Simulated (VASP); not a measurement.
# YNiC2: cell size against the level of theory, part 7 of 8

How close do the usual functionals, with and without dispersion, come to the cell of YNiC2? The start is a computed cell from the Materials Project.

VASP 6.6.1, plane waves and PAW; the level of theory is named at each step.

Still holding for the runs below: This run allows spin, but its moments start at zero, where symmetry between the spins tends to hold them, although Ni can carry a moment. Its electron count is odd, so without a moment it is a metal by construction. The k-mesh is coarse for a metal.

So far. Step 9 (Relaxation with r2SCAN): It ends at 12.11 Å³/atom, under 0.05 % from the start, with 0.07 GPa left. The conventional cell has a = 3.603, b = 4.492 and c = 5.986 Å. Step 10 (Relaxation with r2SCAN + rVV10): It ends at 12.02 Å³/atom, -0.7 % from the start, with 0.00 GPa left. The conventional cell has a = 3.586, b = 4.488 and c = 5.977 Å. Against plain r2SCAN, the dispersion term moves a by -0.5 %, b by -0.1 % and c by -0.2 %.

### Step 11. Relaxation with optB86b-vdW

This step: optB86b-vdW, zero-moment start; plane waves and PAW (Y_sv, Ni, C) (VASP 6.6.1).

optB86b-vdW pairs nonlocal correlation with a less repulsive exchange of B86b form.

Input file INCAR:

```
SYSTEM = YNiC2
PREC = Accurate
ENCUT = 560
EDIFF = 1E-06
NELM = 100
ISMEAR = -1
SIGMA = 0.05
LREAL = .FALSE.
ALGO = Normal
GGA = MK
AGGAC = 0
LUSE_VDW = .TRUE.
PARAM1 = 0.1234
PARAM2 = 1
LASPH = .TRUE.
NBANDS = 22
ISPIN = 2
MAGMOM = 0 -0 0 0
LMAXMIX = 4
LORBIT = 11
LWAVE = .FALSE.
LCHARG = .FALSE.
KPAR = 8
IBRION = 2
NSW = 60
ISIF = 3
EDIFFG = -0.01
```

Input file POSCAR:

```
YNiC2
1.0
    3.6105177600      0.0000000000      0.0000000000
    0.0000000000      2.2427958100      2.9912346600
    0.0000000000     -2.2427958100      2.9912346600
Y Ni C
1 1 2
Direct
    0.0000000000      0.0031364700      0.0031364700
    0.5000000000      0.6134320900      0.6134320900
    0.5000000000      0.4558403800      0.1505910600
    0.5000000000      0.1505910600      0.4558403800
```

Input file KPOINTS:

```
Automatic mesh
0
Gamma
6 6 6
0 0 0
```

Potentials, in the order of the species: Y_sv, Ni and C (PBE family, release 64).

Run with:

```sh
mpirun -np 8 vasp_std
```

Output:

```text
[banner, memory and clock lines left out]
running    8 mpi-ranks, on    1 nodes
[...]
[... a notice as in an earlier step ...]

 [... a notice as in an earlier step ...]

 [... a notice as in an earlier step ...]

 LDA part: xc-table for (Slater+PW92), standard interpolation
 POSCAR, INCAR and KPOINTS ok, starting setup
[...]
entering main loop
       N       E                     dE             d eps       ncg     rms          rms(c)
DAV:   1     0.187965986911E+03    0.18797E+03   -0.14647E+04  4576   0.153E+03
DAV:   2    -0.143617598634E+02   -0.20233E+03   -0.19007E+03  4920   0.346E+02
DAV:   3    -0.305303718908E+02   -0.16169E+02   -0.15678E+02  5700   0.927E+01
DAV:   4    -0.312521294491E+02   -0.72176E+00   -0.71909E+00  6342   0.180E+01
[...]
DAV:  16    -0.249551792862E+02    0.11380E-05   -0.29362E-06  4666   0.138E-02    0.601E-02
DAV:  17    -0.249551743103E+02    0.49760E-05   -0.16202E-05  3822   0.501E-02    0.958E-03
DAV:  18    -0.249551744806E+02   -0.17029E-06   -0.10525E-06  2570   0.800E-03
[...]
[... from here on, the cycles between the ionic steps are left out ...]
   2 F= -.24956513E+02 E0= -.24950352E+02  d E =-.133835E-02  mag=    -0.0000
   3 F= -.24958349E+02 E0= -.24952119E+02  d E =-.317477E-02  mag=    -0.0000
   4 F= -.24961551E+02 E0= -.24955517E+02  d E =-.320155E-02  mag=    -0.0000
   5 F= -.24961856E+02 E0= -.24955879E+02  d E =-.350659E-02  mag=    -0.0000
   6 F= -.24961863E+02 E0= -.24955897E+02  d E =-.351375E-02  mag=    -0.0000
   7 F= -.24961859E+02 E0= -.24955901E+02  d E =-.351002E-02  mag=    -0.0000
   8 F= -.24961970E+02 E0= -.24956019E+02  d E =-.111031E-03  mag=    -0.0000
   9 F= -.24961963E+02 E0= -.24956015E+02  d E =-.103646E-03  mag=    -0.0000
  10 F= -.24961974E+02 E0= -.24956023E+02  d E =-.114829E-03  mag=    -0.0000
  11 F= -.24961977E+02 E0= -.24956025E+02  d E =-.118073E-03  mag=    -0.0000
  12 F= -.24962012E+02 E0= -.24956054E+02  d E =-.343552E-04  mag=    -0.0000
  13 F= -.24962011E+02 E0= -.24956052E+02  d E =-.340006E-04  mag=     0.0000
  14 F= -.24962008E+02 E0= -.24956043E+02  d E =0.380361E-05  mag=     0.0000
 trial-energy change:    0.000004  1 .order   -0.000024   -0.000035   -0.000013
 step:   0.7695(harm=  0.7695)  dis= 0.00077  next Energy=   -24.962039 (dE=-0.274E-04)
 reached required accuracy - stopping structural energy minimisation
```

Elapsed: 6 min, on 8 MPI ranks of AMD EPYC 7R43, shared host; peak memory 3.6 GiB; 48 min of CPU time.

From OUTCAR (step 11):

```text
  Total       -0.0149331     -0.0331856      0.0047522      0.0000000      0.0000000      0.0000000
  in kB       -0.4976063     -1.1058232      0.1583534      0.0000000      0.0000000      0.0000000
  external PRESSURE =      -0.4816920 kB  Pullay stress =       0.0000000 kB

 POSITION                                       TOTAL-FORCE (eV/Angst)
 -----------------------------------------------------------------------------------
      0.00000      0.00000      0.01432         0.000000      0.000000     -0.003748
      1.77895      0.00000      3.68226         0.000000      0.000000      0.006989
      1.77895      0.68685      1.81974         0.000000     -0.006206     -0.001621
      1.77895     -0.68685      1.81974         0.000000      0.006206     -0.001621
 -----------------------------------------------------------------------------------
    total drift:                                0.000000      0.000000      0.000087

  FREE ENERGIE OF THE ION-ELECTRON SYSTEM (eV)
  ---------------------------------------------------
  free  energy   TOTEN  =       -24.9620075440 eV

  energy  without entropy=      -24.9500793613  energy(sigma->0) =      -24.95604345

 magnetization (x)
# of ion       s       p       d       f       tot
--------------------------------------------------
    1        0.000  -0.000   0.000  -0.000   0.000
    2       -0.000  -0.000  -0.000   0.000  -0.000
    3       -0.000  -0.000   0.000   0.000  -0.000
    4       -0.000  -0.000   0.000   0.000  -0.000
--------------------------------------------------
tot          0.000  -0.000   0.000  -0.000  -0.000

[... 2 parts as in an earlier step ...]

[... 2 further parts left out ...]
[key lines of the parts left out:]
E-fermi :   6.9309
```

It ends at 12.02 Å³/atom, -0.7 % from the start, with -0.05 GPa left. The conventional cell has a = 3.558, b = 4.506 and c = 5.998 Å.

### Step 12. Relaxation with SCAN

This step: SCAN, zero-moment start; plane waves and PAW (Y_sv, Ni, C) (VASP 6.6.1).

SCAN adds the kinetic-energy density; it is numerically more delicate than r2SCAN.

Changes to INCAR since step 11:

```diff
@@ -9,7 +9,3 @@
 ALGO = Normal
-GGA = MK
-AGGAC = 0
-LUSE_VDW = .TRUE.
-PARAM1 = 0.1234
-PARAM2 = 1
+METAGGA = SCAN
 LASPH = .TRUE.
```

POSCAR is that of step 11.

KPOINTS is that of step 11.

Run with:

```sh
mpirun -np 8 vasp_std
```

Output:

```text
[... set-up lines as in an earlier step ...]
 entering main loop
       N       E                     dE             d eps       ncg     rms          rms(c)
DAV:   1     0.145542533539E+03    0.14554E+03   -0.14960E+04  4576   0.157E+03
DAV:   2    -0.610811872934E+02   -0.20662E+03   -0.19418E+03  4908   0.354E+02
DAV:   3    -0.773921241630E+02   -0.16311E+02   -0.15792E+02  5722   0.946E+01
DAV:   4    -0.781853949709E+02   -0.79327E+00   -0.78887E+00  6530   0.185E+01
[...]
DAV:  19    -0.658688583141E+02   -0.11045E-05   -0.20980E-07  2360   0.535E-03    0.158E-03
DAV:  20    -0.658688593980E+02   -0.10839E-05   -0.61589E-08  2360   0.258E-03    0.614E-04
DAV:  21    -0.658688597328E+02   -0.33482E-06   -0.16089E-08  2360   0.135E-03
   1 F= -.65868860E+02 E0= -.65862927E+02  d E =-.658689E+02  mag=    -0.0000
[... from here on, the cycles between the ionic steps are left out ...]
   2 F= -.65855732E+02 E0= -.65850159E+02  d E =0.131274E-01  mag=    -0.0000
   3 F= -.65870065E+02 E0= -.65864209E+02  d E =-.120478E-02  mag=    -0.0000
   4 F= -.65870066E+02 E0= -.65864212E+02  d E =-.120621E-02  mag=     0.0000
   5 F= -.65870188E+02 E0= -.65864302E+02  d E =-.121748E-03  mag=     0.0000
   6 F= -.65870203E+02 E0= -.65864329E+02  d E =-.136606E-03  mag=     0.0000
   7 F= -.65870201E+02 E0= -.65864318E+02  d E =-.134963E-03  mag=    -0.0000
   8 F= -.65870194E+02 E0= -.65864310E+02  d E =-.128009E-03  mag=    -0.0000
   9 F= -.65870240E+02 E0= -.65864355E+02  d E =-.463609E-04  mag=     0.0000
  10 F= -.65870225E+02 E0= -.65864338E+02  d E =-.308593E-04  mag=    -0.0000
[...]
reached required accuracy - stopping structural energy minimisation
```

It took 8.1 min on 8 MPI ranks; peak memory 2.2 GiB; 65 min of CPU time.

Parts of OUTCAR (step 12):

```text
  Total        0.0093528      0.0324021      0.0026422      0.0000000      0.0000000      0.0000000
  in kB        0.3108331      1.0768564      0.0878104      0.0000000      0.0000000      0.0000000
  external PRESSURE =       0.4918333 kB  Pullay stress =       0.0000000 kB

 POSITION                                       TOTAL-FORCE (eV/Angst)
 -----------------------------------------------------------------------------------
      0.00000      0.00000      0.01385         0.000000      0.000000     -0.002690
      1.80144      0.00000      3.67214         0.000000      0.000000      0.000611
      1.80144      0.68095      1.81790         0.000000      0.004345      0.001039
      1.80144     -0.68095      1.81790         0.000000     -0.004345      0.001039
 -----------------------------------------------------------------------------------
    total drift:                                0.000000      0.000000     -0.004990

  FREE ENERGIE OF THE ION-ELECTRON SYSTEM (eV)
  ---------------------------------------------------
  free  energy   TOTEN  =       -65.8702248065 eV

  energy  without entropy=      -65.8584520157  energy(sigma->0) =      -65.86433841

 magnetization (x)
# of ion       s       p       d       f       tot
--------------------------------------------------
    1        0.000   0.000  -0.000   0.000   0.000
    2       -0.000  -0.000  -0.000   0.000  -0.000
    3       -0.000   0.000   0.000   0.000   0.000
    4       -0.000   0.000   0.000   0.000   0.000
--------------------------------------------------
tot          0.000   0.000  -0.000   0.000   0.000

[... 2 parts as in an earlier step ...]

[... 2 further parts left out ...]
[key lines of the parts left out:]
E-fermi :   6.9899
```

It ends at 12.05 Å³/atom, -0.5 % from the start, with 0.05 GPa left. The conventional cell has a = 3.603, b = 4.470 and c = 5.987 Å.

### Step 13. Starting orbitals for the hybrid

This step: LDA, zero-moment start; plane waves and PAW (Y_sv, Ni, C) (VASP 6.6.1).

A hybrid converges badly from random orbitals, so a cheap semilocal run writes a WAVECAR on the same mesh first.

Input file INCAR:

```
SYSTEM = YNiC2
PREC = Accurate
ENCUT = 560
EDIFF = 1E-05
NELM = 100
ISMEAR = -1
SIGMA = 0.05
LREAL = .FALSE.
ALGO = Normal
GGA = CA
NBANDS = 22
ISPIN = 2
MAGMOM = 0 -0 0 0
LASPH = .TRUE.
LMAXMIX = 4
LORBIT = 11
LWAVE = .TRUE.
LCHARG = .FALSE.
KPAR = 8
```

POSCAR is that of step 12.

Input file KPOINTS:

```
Automatic mesh
0
Gamma
4 4 4
0 0 0
```

Run with:

```sh
mpirun -np 8 vasp_std
```

Output:

```text
[... set-up lines as in an earlier step ...]
 entering main loop
       N       E                     dE             d eps       ncg     rms          rms(c)
DAV:   1     0.179356295201E+03    0.17936E+03   -0.14712E+04  1848   0.154E+03
DAV:   2    -0.245832606457E+02   -0.20394E+03   -0.19167E+03  1926   0.349E+02
DAV:   3    -0.413531892409E+02   -0.16770E+02   -0.16151E+02  2316   0.940E+01
DAV:   4    -0.421574577712E+02   -0.80427E+00   -0.80143E+00  2638   0.186E+01
DAV:   5    -0.421776264660E+02   -0.20169E-01   -0.20154E-01  2418   0.267E+00    0.390E+01
DAV:   6    -0.494991447896E+02   -0.73215E+01   -0.20131E+02  2400   0.163E+02    0.420E+01
DAV:   7    -0.356970944265E+02    0.13802E+02   -0.31830E+01  2226   0.101E+02    0.185E+01
DAV:   8    -0.359241006066E+02   -0.22701E+00   -0.12026E+01  2962   0.407E+01    0.166E+01
DAV:   9    -0.357348913389E+02    0.18921E+00   -0.69062E+00  2460   0.319E+01    0.571E+00
DAV:  10    -0.355422832064E+02    0.19261E+00   -0.63610E-01  2802   0.110E+01    0.210E+00
DAV:  11    -0.355280278074E+02    0.14255E-01   -0.76393E-02  2710   0.292E+00    0.113E+00
DAV:  12    -0.355266095042E+02    0.14183E-02   -0.10290E-02  2888   0.982E-01    0.276E-01
DAV:  13    -0.355266752022E+02   -0.65698E-04   -0.50330E-04  2506   0.187E-01    0.394E-01
DAV:  14    -0.355264411943E+02    0.23401E-03   -0.63703E-04  2598   0.314E-01    0.167E-01
DAV:  15    -0.355264172396E+02    0.23955E-04   -0.81529E-05  2116   0.986E-02    0.557E-02
DAV:  16    -0.355264207266E+02   -0.34871E-05   -0.24494E-05  1492   0.431E-02
   1 F= -.35526421E+02 E0= -.35522354E+02  d E =-.813266E-02  mag=    -0.0000
 writing wavefunctions
```

It took 11 s on 8 MPI ranks; peak memory 1.5 GiB; 85 s of CPU time.

From OUTCAR (step 13):

```text
   k-points           NKPTS =     21   k-points in BZ     NKDIM =     21   number of bands    NBANDS=     22

   NELECT =      29.0000    total number of electrons

 E-fermi :   6.6188

 spin component 1
 k-point     1 :       0.0000    0.0000    0.0000
  band No.  band energies     occupation
    ...
     10       3.0611      1.00000
     11       3.8953      1.00000
     12       4.2609      1.00000
     13       4.5842      1.00000
     14       5.3997      1.00000
     15       6.9881      0.00062
     16       7.0724      0.00011
     17       8.4881      0.00000
     18      10.1289      0.00000
     19      10.2753      0.00000
    ...

 k-point     2 :       0.2500    0.0000    0.0000
  band No.  band energies     occupation
    ...
     11       3.9791      1.00000
     12       4.1982      1.00000
     13       4.2214      1.00000
     14       5.6527      1.00000
     15       6.5783      0.69179
     16       7.1926      0.00001
     17       7.8734      0.00000
     18       9.3250      0.00000
     19      11.4358      0.00000
     20      11.6462      0.00000
    ...

  Total       -1.9720692     -2.0487707     -2.2206101      0.0000000      0.0000000      0.0000000
  in kB      -65.2218385    -67.7585693    -73.4417805      0.0000000      0.0000000      0.0000000
  external PRESSURE =     -68.8073961 kB  Pullay stress =       0.0000000 kB

 POSITION                                       TOTAL-FORCE (eV/Angst)
 -----------------------------------------------------------------------------------
      0.00000      0.00000      0.01876         0.000000      0.000000     -0.033529
      1.80526      0.00000      3.66984         0.000000      0.000000      0.147451
      1.80526      0.68461      1.81398         0.000000      0.032224     -0.056961
      1.80526     -0.68461      1.81398         0.000000     -0.032224     -0.056961
 -----------------------------------------------------------------------------------
    total drift:                                0.000000      0.000000     -0.000142

  FREE ENERGIE OF THE ION-ELECTRON SYSTEM (eV)
  ---------------------------------------------------
  free  energy   TOTEN  =       -35.5264207266 eV

  energy  without entropy=      -35.5182880618  energy(sigma->0) =      -35.52235439

 magnetization (x)
# of ion       s       p       d       f       tot
--------------------------------------------------
    1       -0.000   0.000  -0.000   0.000  -0.000
    2        0.000   0.000  -0.000   0.000  -0.000
    3       -0.000  -0.000   0.000   0.000  -0.000
    4       -0.000  -0.000   0.000   0.000  -0.000
--------------------------------------------------
tot         -0.000   0.000  -0.000   0.000  -0.000

[... 5 parts as in an earlier step ...]

[... 13 further parts left out ...]
```

At this level the cell is under a tension of 6.9 GPa, so at these settings it is away from equilibrium.

This step gave:

| Property | Result |
| --- | --- |
| SCF cycles | 16 |
| irreducible k-points | 21 |
| free energy (TOTEN) | -35.53 eV |
| energy at zero smearing | -35.52 eV |
| Fermi energy | 6.619 eV |
| pressure | -6.881 GPa |

Force by atom:

```tsv
atom	x (eV/Å)	y (eV/Å)	z (eV/Å)	size
Y1	0.000	0.000	-0.034	0.034
Ni2	0.000	0.000	0.147	0.147
C3	0.000	0.032	-0.057	0.065
C4	0.000	-0.032	-0.057	0.065
```

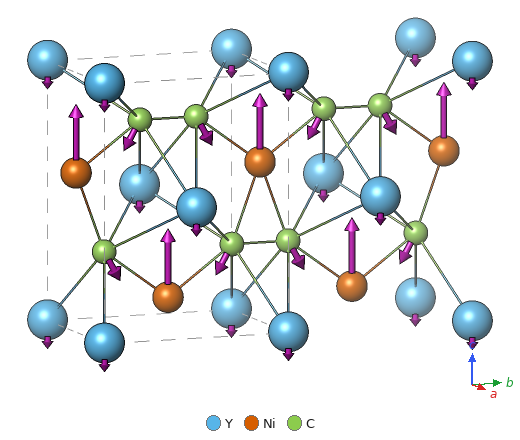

Force as arrows, the longest 0.147 eV/Å. 1×2×1 conventional cells are drawn. Some periodic images of atoms are drawn too.

[end of part 7 of 8]

[Lines on the potential files, build, host, timing and source positions are cut from VASP's logs without a mark.]

[Logs are printed without paths, hosts, clocks, repeated set-up lines and the standing remarks that a program may print on its own settings, such as how far it seeks lower states.]

[Hosts, paths, dates, database ids (printed as entryN), source tags and the programs' standing remarks are cut or masked in the printed files.]

[A measured line is paired with the nearest computed mode of its activity, which favours agreement.]

[In band tables of VASP the shares of atoms and orbitals are scaled to a sum of 1 inside the atoms' spheres.]
